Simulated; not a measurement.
# GaAs: an axial (c/a) deformation path, part 2 of 2

Aim: for GaAs, look for other minima along an axial (c/a) path.

DFT PBE, scalar-relativistic, plane waves, PAW. Earlier steps stand in the parts before.

## 13. A run with other settings

File input.yaml:

```yaml
crystal:
  lattice:
    - [2.7360227188, 0.0, 0.0]
    - [0.0, 5.5240077163, 0.0]
    - [0.0, 0.0, 2.6706973174]
  atoms:
    - { symbol: Ga, position: [0.0, 0.5, 0.8247705927] }
    - { symbol: As, position: [0.0, 0.0, 0.8252294073] }
basis:
  ecutwfc: 420
kpoints:
  mp_grid: { grid: [24, 12, 24] }
hamiltonian:
  xc: pbe
scf:
  occupations: { method: gaussian, width: 0.15 }
  max_iter: 60
output:
  forces: true
  eigenvalues: true
  stress: true
total_charge: 6
```

Launch:

```console
$ dft run input.yaml --threads 1 --pin off --max-ram 2560MiB --backend cpu --events-out ev --progress --plain --runs-dir out
```

Log (excerpt; [...] marks lines left out):

```text
Warning: RAYON_NUM_THREADS=1 ignored (pool sized by the plan → 1); use --threads N
[...]
Pseudopotentials: kind: paw
Pseudopotential: Ga, paw, valence charge 13, recommended cutoff 420 eV (normal), Ga.paw
Pseudopotential: As, paw, valence charge 15, recommended cutoff 420 eV (normal), As.paw
Functional definition: PBE
[...]
Crystal: 2 atoms, lattice volume = 40.364 Å³
Basis set: ecut = 420 eV, 803 PW (Γ), exchange–correlation on 40×80×36 points (8 copies of the dense FFT grid, shifted against one another)
Bands: 15, of which v1, the nominal top of the filled ones, is band 11 counted from 1 (10 counted from 0)
Symmetry: 4 space group operations
Space group: Pmm2 (ITA 25), of the structure as read, at distance tolerance 3.4e-5 Å
k-points: 1183 of 6912 (time reversal used)
[...]
SCF iter   1: F=—  HF=-8750.175550 eV  |F-HF|=—  |Δ(HF+E_count)|=         —  Δρ=7.00e-1  dr2=1.09e2  ethr=1.77e-3  ⟨swp⟩=5.3  Hψ=99810  notcnv=0
[...]
SCF iter  10: F=-8683.275090 eV  HF=-8683.275090 eV  |F-HF|=1.90e-9  |Δ(HF+E_count)|=   2.87e-8  Δρ=2.04e-6  dr2=6.88e-10  ethr=1.40e-10  ⟨swp⟩=2.4  Hψ=57212  notcnv=0
[...]
SCF converged after 10 iterations
Free energy (F): -8683.275090 eV
[...]
E sigma→0 (E₀):  -8683.275088 eV
Entropy (-TS):   -0.000003 eV (-0.001 meV/atom)
Fermi energy:    3.019553 eV
[...]
--- Forces (eV/Å), atoms counted from 1 ---
  atom   1  Ga    -0.00000000     0.00000000    -0.00164743
  atom   2  As     0.00000000     0.00000000     0.00218435
[...]
--- Stress (GPa, compression-positive) ---
       75.629638      -0.000000       0.000000
       -0.000000      67.462098      -0.000000
        0.000000      -0.000000      86.838728
  P = ⅓ Tr σ = 76.6435 GPa (766.435 kbar)
--- Band table (eV; the first three rows and the last of 1183) ---
  k-point 0: bands = ["-28.2813", "-28.2340", "-28.1810", "-28.1784", "-28.1719", "-5.0443", "-4.8914", "-4.6273", "-4.6099", "-4.5817", "-2.9577", "4.4500", "7.1363", "15.3258", "16.0616"]
[...]
```

Wall time 31 s (1 thread of AMD EPYC 9R45 (Zen 5), shared host); peak memory 1.1 GiB.

## 14. Can this result be trusted?

The run converged and reported no error. It gives a pressure of 77 GPa, far from the sound run.

The suspect setting: total_charge is 6. The typed charge changes the electron count, so this is no longer the system that was meant.

The way back: delete total_charge (the default then holds).

| run | ending | energy change | pressure (GPa) | gap (eV) | force (eV/Å) | cycles | time |
| --- | --- | --- | --- | --- | --- | --- | --- |
| step 12 | converged | - | 0.1 | 0.00 | 0.00 | 7 | 22 s |
| altered | converged | not comparable | 76.6 | 0.61 | 0.00 | 10 | 31 s |

Total energies don't compare across a change of charge; the pressure goes from 0.1 to 76.6 GPa and a gap of 0.61 eV opens on the mesh. A charged periodic cell is neutralised by a uniform background, so its energy and pressure also depend on the cell's size.

## 15. ρ = 1.050

File input.yaml:

```yaml
crystal:
  lattice:
    - [2.6555043097, 0.0, 0.0]
    - [0.0, 5.3614417003, 0.0]
    - [0.0, 0.0, 2.8351108728]
  atoms:
    - { symbol: Ga, position: [0.0, 0.5, 0.8247705927] }
    - { symbol: As, position: [0.0, 0.0, 0.8252294073] }
basis:
  ecutwfc: 420
kpoints:
  mp_grid: { grid: [24, 12, 24] }
hamiltonian:
  xc: pbe
scf:
  occupations: { method: gaussian, width: 0.15 }
output:
  forces: true
  stress: true
  eigenvalues: true
  write_density: true
  write_potential: true
  elf: true
  volumetric_format: npy
```

Launch:

```console
$ dft run input.yaml --threads 1 --pin off --max-ram 2560MiB --backend cpu --events-out ev --progress --plain --runs-dir out
```

Log (excerpt; [...] marks lines left out):

```text
Warning: RAYON_NUM_THREADS=1 ignored (pool sized by the plan → 1); use --threads N
[...]
[... 4 set-up lines as earlier in the session ...]
[...]
Crystal: 2 atoms, lattice volume = 40.364 Å³
Basis set: ecut = 420 eV, 789 PW (Γ), exchange–correlation on 36×72×40 points (8 copies of the dense FFT grid, shifted against one another)
Bands: 18, of which v1, the nominal top of the filled ones, is band 14 counted from 1 (13 counted from 0)
[... 2 set-up lines as earlier in the session ...]
k-points: 1183 of 6912 (time reversal used)
[...]
SCF iter   1: F=—  HF=-8638.987667 eV  |F-HF|=—  |Δ(HF+E_count)|=         —  Δρ=1.61e-3  dr2=3.06e-3  ethr=1.77e-3  ⟨swp⟩=5.0  Hψ=93001  notcnv=0
[...]
SCF iter   8: F=-8638.986715 eV  HF=-8638.986715 eV  |F-HF|=1.01e-8  |Δ(HF+E_count)|=   2.19e-8  Δρ=5.85e-6  dr2=9.05e-9  ethr=1.60e-10  ⟨swp⟩=7.1  Hψ=119915  notcnv=0
[...]
SCF converged after 8 iterations
Free energy (F): -8638.986715 eV
[...]
E sigma→0 (E₀):  -8638.981649 eV
Entropy (-TS):   -0.010133 eV (-5.066 meV/atom)
Fermi energy:    9.936116 eV
[...]
--- Forces (eV/Å), atoms counted from 1 ---
  atom   1  Ga     0.00000000     0.00000000    -0.00002186
  atom   2  As     0.00000000     0.00000000     0.00002186
[...]
--- Stress (GPa, compression-positive) ---
        2.474778       0.000000       0.000000
        0.000000       2.592436       0.000000
        0.000000       0.000000      -4.185631
  P = ⅓ Tr σ = 0.2939 GPa (2.939 kbar)
--- Band table (eV; the first three rows and the last of 1183) ---
  k-point 0: bands = ["-25.9889", "-25.8926", "-25.8896", "-25.8651", "-25.8608", "-5.1629", "-5.0656", "-4.7627", "-4.7058", "-4.6676", "-3.6861", "2.2246", "4.3790", "13.6337", "15.8110", "17.0273", "18.6296", "19.3856"]
[...]
```

It took 33 s on 1 thread of AMD EPYC 9R45 (Zen 5), shared host; peak memory 1.1 GiB.

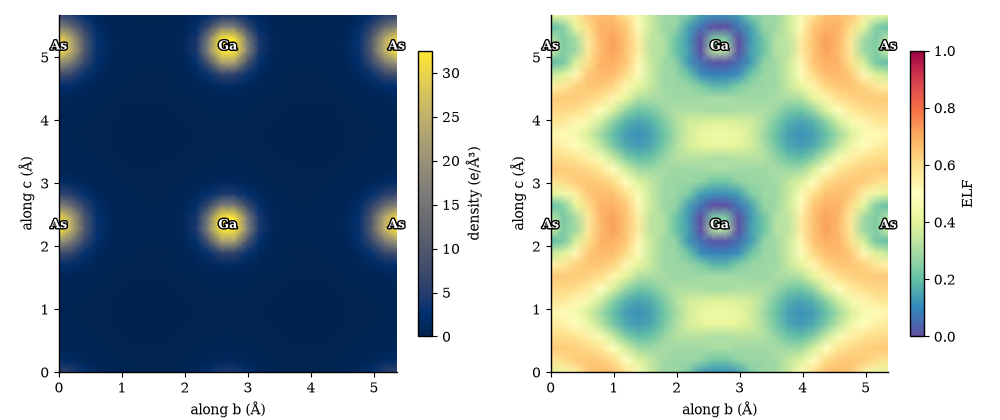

Density (left) and ELF (right) in a lattice plane of the grid's cell (edges 5.36 and 2.84 Å, at 0.000 of the third edge), which holds Ga and As. Only atoms in the plane are labelled; the density scale stops at 32.51 e/Å³. Both are smooth fields of the valence electrons: close to the nuclei they are not physical.

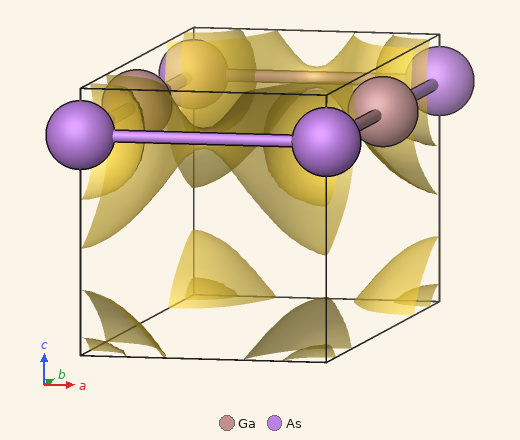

Surface of ELF = 0.58, drawn in one cell.

The highest ELF values outside the cores: 0.72 on the As–Ga line, 1.0 Å from As; 0.64 in the shell around As, 0.9 Å from As; 0.52 on the Ga–Ga line, 1.3 Å from Ga.

## 16. Changing settings: preconditioner ldos

input.yaml, as its differences from that of step 15:

```diff
@@ -16,9 +16,6 @@
   occupations: { method: gaussian, width: 0.15 }
+  mixing: { preconditioner: ldos }
 output:
   forces: true
+  eigenvalues: true
   stress: true
-  eigenvalues: true
-  write_density: true
-  write_potential: true
-  elf: true
-  volumetric_format: npy
```

Launch:

```console
$ dft run input.yaml --threads 1 --pin off --max-ram 2560MiB --backend cpu --events-out ev --progress --plain --runs-dir out
```

Log (excerpt; [...] marks lines left out):

```text
Warning: RAYON_NUM_THREADS=1 ignored (pool sized by the plan → 1); use --threads N
[...]
[... 4 set-up lines as earlier in the session ...]
[...]
Crystal: 2 atoms, lattice volume = 40.364 Å³
Basis set: ecut = 420 eV, 789 PW (Γ), exchange–correlation on 36×72×40 points (8 copies of the dense FFT grid, shifted against one another)
Bands: 18, of which v1, the nominal top of the filled ones, is band 14 counted from 1 (13 counted from 0)
[... 2 set-up lines as earlier in the session ...]
k-points: 1183 of 6912 (time reversal used)
[...]
SCF iter   1: F=—  HF=-8638.987667 eV  |F-HF|=—  |Δ(HF+E_count)|=         —  Δρ=1.61e-3  dr2=3.06e-3  ethr=1.77e-3  ⟨swp⟩=5.0  Hψ=93001  notcnv=0
[...]
SCF iter   6: F=-8638.986715 eV  HF=-8638.986715 eV  |F-HF|=3.75e-8  |Δ(HF+E_count)|=   4.49e-9  Δρ=6.68e-6  dr2=2.06e-8  ethr=3.27e-10  ⟨swp⟩=3.3  Hψ=88431  notcnv=0
[...]
SCF converged after 6 iterations
Free energy (F): -8638.986715 eV
[...]
E sigma→0 (E₀):  -8638.981649 eV
Entropy (-TS):   -0.010133 eV (-5.066 meV/atom)
Fermi energy:    9.936118 eV
[...]
--- Forces (eV/Å), atoms counted from 1 ---
  atom   1  Ga     0.00000000     0.00000000    -0.00002251
  atom   2  As     0.00000000     0.00000000     0.00002123
[...]
--- Stress (GPa, compression-positive) ---
        2.474760       0.000000       0.000000
        0.000000       2.592355       0.000000
        0.000000       0.000000      -4.185651
  P = ⅓ Tr σ = 0.2938 GPa (2.938 kbar)
--- Band table (eV; the first three rows and the last of 1183) ---
  k-point 0: bands = ["-25.9893", "-25.8931", "-25.8901", "-25.8655", "-25.8613", "-5.1626", "-5.0653", "-4.7623", "-4.7054", "-4.6672", "-3.6861", "2.2247", "4.3790", "13.6336", "15.8110", "17.0273", "18.6296", "19.3857"]
[...]
```

Run time: 18 s. Hardware: 1 thread of AMD EPYC 9R45 (Zen 5), shared host; peak memory 1.2 GiB.

| run | ending | energy change | pressure (GPa) | gap (eV) | force (eV/Å) | cycles | time |
| --- | --- | --- | --- | --- | --- | --- | --- |
| step 15 | converged | 0 | 0.3 | 0.00 | 0.00 | 8 | 33 s |
| variant | converged | 0.0 meV/atom | 0.3 | 0.00 | 0.00 | 6 | 18 s |

With the changed mixing the energy agrees within 0.5 meV/atom.

## 17. Point ρ = 0.800

File input.yaml:

```yaml
crystal:
  lattice:
    - [2.9074579876, 0.0, 0.0]
    - [0.0, 5.870134136, 0.0]
    - [0.0, 0.0, 2.365032825]
  atoms:
    - { symbol: Ga, position: [0.0, 0.5, 0.8247705927] }
    - { symbol: As, position: [0.0, 0.0, 0.8252294073] }
basis:
  ecutwfc: 420
kpoints:
  mp_grid: { grid: [24, 12, 24] }
hamiltonian:
  xc: pbe
scf:
  occupations: { method: gaussian, width: 0.15 }
output:
  forces: true
  stress: true
  eigenvalues: true
```

Launch:

```console
$ dft run input.yaml --threads 1 --pin off --max-ram 2560MiB --backend cpu --events-out ev --progress --plain --runs-dir out
```

Log (excerpt; [...] marks lines left out):

```text
[...]
SCF converged after 7 iterations
Free energy (F): -8638.499565 eV
[...]
E sigma→0 (E₀):  -8638.495342 eV
Entropy (-TS):   -0.008445 eV (-4.223 meV/atom)
Fermi energy:    9.901800 eV
[...]
--- Forces (eV/Å), atoms counted from 1 ---
  atom   1  Ga     0.00000000     0.00000000     0.00043047
  atom   2  As     0.00000000     0.00000000    -0.00043072
[...]
--- Stress (GPa, compression-positive) ---
       -4.394998       0.000000       0.000000
        0.000000      -4.377898       0.000000
        0.000000       0.000000      29.827692
  P = ⅓ Tr σ = 7.0183 GPa (70.183 kbar)
--- Band table (eV; the first three rows and the last of 1183) ---
  k-point 0: bands = ["-26.1299", "-25.9051", "-25.8808", "-25.8796", "-25.8508", "-5.6002", "-5.1729", "-4.9302", "-4.7014", "-4.6685", "-4.3219", "1.0942", "4.2419", "12.3678", "13.8425", "17.5545", "17.6918", "18.1356"]
[...]
```

Wall time 19 s (1 thread of AMD EPYC 9R45 (Zen 5), shared host); peak memory 1.2 GiB.

## 18. ρ = 1.300

input.yaml, as its differences from that of step 17:

```diff
@@ -2,5 +2,5 @@
   lattice:
-    - [2.9074579876, 0.0, 0.0]
-    - [0.0, 5.870134136, 0.0]
-    - [0.0, 0.0, 2.365032825]
+    - [2.4730277683, 0.0, 0.0]
+    - [0.0, 4.9930230406, 0.0]
+    - [0.0, 0.0, 3.2689334791]
   atoms:
```

Launch:

```console
$ dft run input.yaml --threads 1 --pin off --max-ram 2560MiB --backend cpu --events-out ev --progress --plain --runs-dir out
```

Log (excerpt; [...] marks lines left out):

```text
[...]
SCF converged after 8 iterations
Free energy (F): -8638.440162 eV
[...]
E sigma→0 (E₀):  -8638.434643 eV
Entropy (-TS):   -0.011037 eV (-5.519 meV/atom)
Fermi energy:    9.834197 eV
[...]
--- Forces (eV/Å), atoms counted from 1 ---
  atom   1  Ga     0.00000000    -0.00000000    -0.00123861
  atom   2  As    -0.00000000     0.00000000     0.00123860
[...]
--- Stress (GPa, compression-positive) ---
       16.737724      -0.000000       0.000000
       -0.000000      14.176484       0.000000
        0.000000       0.000000      -6.473641
  P = ⅓ Tr σ = 8.1469 GPa (81.469 kbar)
--- Band table (eV; the first three rows and the last of 1183) ---
  k-point 0: bands = ["-26.1102", "-25.9604", "-25.9447", "-25.9404", "-25.9323", "-5.4672", "-5.3096", "-4.9890", "-4.7864", "-4.7731", "-3.8610", "2.9222", "4.0684", "10.0149", "15.2708", "15.8032", "18.4609", "19.1871"]
[...]
```

Run time: 21 s. Hardware: 1 thread of AMD EPYC 9R45 (Zen 5), shared host; peak memory 1.1 GiB.

## 19. A run with other settings

input.yaml, as its differences from that of step 18:

```diff
@@ -16,5 +16,9 @@
   occupations: { method: gaussian, width: 0.15 }
+  max_iter: 80
 output:
   forces: true
+  eigenvalues: true
   stress: true
-  eigenvalues: true
+magnetization:
+  spin_polarized: true
+  initial_magnetization: 15
```

Launch:

```console
$ dft run input.yaml --threads 1 --pin off --max-ram 2560MiB --backend cpu --events-out ev --progress --plain --runs-dir out
```

Log (excerpt; [...] marks lines left out):

```text
Warning: RAYON_NUM_THREADS=1 ignored (pool sized by the plan → 1); use --threads N
[...]
[... 4 set-up lines as earlier in the session ...]
[...]
Crystal: 2 atoms, lattice volume = 40.364 Å³
Basis set: ecut = 420 eV, 779 PW (Γ), exchange–correlation on 36×72×48 points (8 copies of the dense FFT grid, shifted against one another)
Bands: 26, of which v1, the nominal top of the filled ones, is band 14 counted from 1 (13 counted from 0)
[... 2 set-up lines as earlier in the session ...]
Magnetic group: BNS 25.57 (UNI 155), of the structure as read, at distance tolerance 3.4e-5 Å
k-points: 1183 of 6912 (time reversal used)
[...]
Starting moments: Σ|m| = 15 μB on 2 of 2 sites
[...]
WARN: the starting moments were not kept: the SCF closed with an absolute magnetisation of 2.5e-6 μB, where they sum to 15 μB in size (2 sites). That is at most 0.1 of that sum. Measured as dr2_m measures the in/out step, that magnetisation stands 7.2e-13 eV from none, at or under the [...]
SCF converged after 17 iterations
Magnetization: -0.0000 μB (14.0000 up, 14.0000 down)
Absolute magnetization: 0.0000 μB (∫|ρ↑−ρ↓|, with the PAW one-centre terms)
Spin contamination: 0.0000 ħ² per cell (⟨S²⟩ above its minimum at these occupations)
Per-site moments (μB) at R_I (Å): [(-6.69291359709104e-8, 1.0201239544237501), (-6.435122663257089e-7, 1.0201239544237501)]
Free energy (F): -8638.440162 eV
[...]
E sigma→0 (E₀):  -8638.434643 eV
Entropy (-TS):   -0.011037 eV (-5.519 meV/atom)
Fermi energy:    9.834166 eV
[...]
--- Forces (eV/Å), atoms counted from 1 ---
  atom   1  Ga     0.00000000    -0.00000000    -0.00123862
  atom   2  As    -0.00000000     0.00000000     0.00123862
[...]
--- Stress (GPa, compression-positive) ---
       16.737697      -0.000000       0.000000
       -0.000000      14.176692       0.000000
        0.000000       0.000000      -6.473596
  P = ⅓ Tr σ = 8.1469 GPa (81.469 kbar)
--- Band table (eV; the first three rows and the last of 2366) ---
[... band rows left out ...]
[...]
```

Run time: 1.7 min. Hardware: 1 thread of AMD EPYC 9R45 (Zen 5), shared host; peak memory 2.1 GiB.

## 20. A look at that input

The program finished normally, with warnings (seeded moment not kept). Its log warns: «the starting moments were not kept: the SCF closed with an absolute magnetisation of 2.5e-6 μB, where they sum to 15 μB in size (2 sites) ...»

In the input, magnetization.spin_polarized is true; magnetization.initial_magnetization is 15. The risk: unrealistic starting moment. The run ends with a total moment of 0.00 μB. Here it did no harm, as the sound run's energy shows (within 1 meV an atom).

To undo it: delete magnetization.spin_polarized and magnetization.initial_magnetization (the default then holds).

| run | ending | energy change | pressure (GPa) | gap (eV) | force (eV/Å) | cycles | time |
| --- | --- | --- | --- | --- | --- | --- | --- |
| step 18 | converged | 0 | 8.1 | 0.00 | 0.00 | 8 | 21 s |
| altered | converged | 0.0 meV/atom | 8.1 | 0.00 | 0.00 | 17 | 1.7 min |

With the changed spin polarisation the energy stays within 0.5 meV/atom: no moment survives, so both runs end on the same non-magnetic state.

## 21. Results of the scan

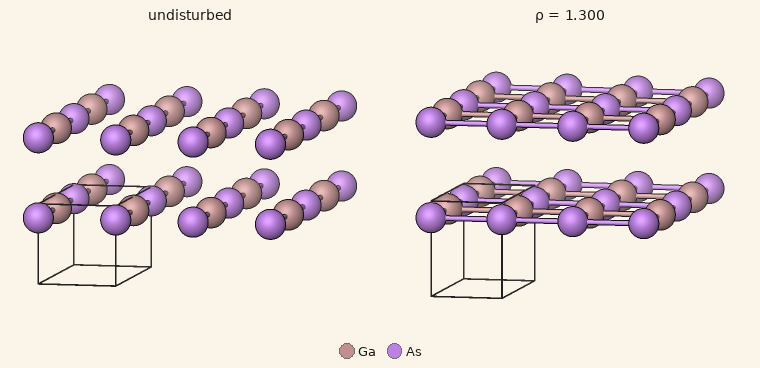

The undisturbed cell and the costliest point of the scan, at one scale, with neighbouring cells.

The scan, with free energies counted from the undisturbed cell:

| ρ | ΔE (meV/atom) | pressure (GPa) | space group |
| --- | --- | --- | --- |
| 0.800 | 259.2 | 7.0 | Pmm2 |
| 0.850 | 124.7 | 3.3 | Pmm2 |
| 0.920 | 20.8 | 0.7 | Pmm2 |
| 0.960 | 1.0 | 0.1 | Pmm2 |
| 1.000 | 0.0 | 0.0 | Pmm2 |
| 1.050 | 15.6 | 0.3 | Pmm2 |
| 1.100 | 50.9 | 1.2 | Pmm2 |
| 1.200 | 156.5 | 4.1 | Pmm2 |
| 1.300 | 288.9 | 8.1 | Pmm2 |

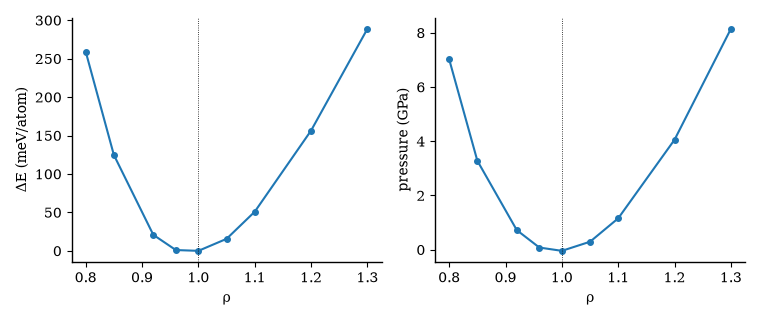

ΔE and pressure along the scan.

## 22. Outcome

This closing draws on all 2 parts.

```
                                                                                        quantity                                         value
                                                                                   highest point                   288.9 meV/atom at ρ = 1.300
step 3, run with pseudopotentials.kind nc, spin_polarized true, spin_orbit true (against step 2)                                       refused
                                          step 7, run with dr2_threshold 0.0001 (against step 6)                       converged, 6 SCF cycles
                                              step 13, run with total_charge 6 (against step 12)  converged, 10 SCF cycles; not a sound result
                                         step 16, run with preconditioner ldos (against step 15)                                  0.0 meV/atom
               step 19, run with spin_polarized true, initial_magnetization 15 (against step 18)                      converged, 17 SCF cycles
```

In words: The undisturbed cell stays the lowest of the sampled points. No further minimum shows among the sampled points.
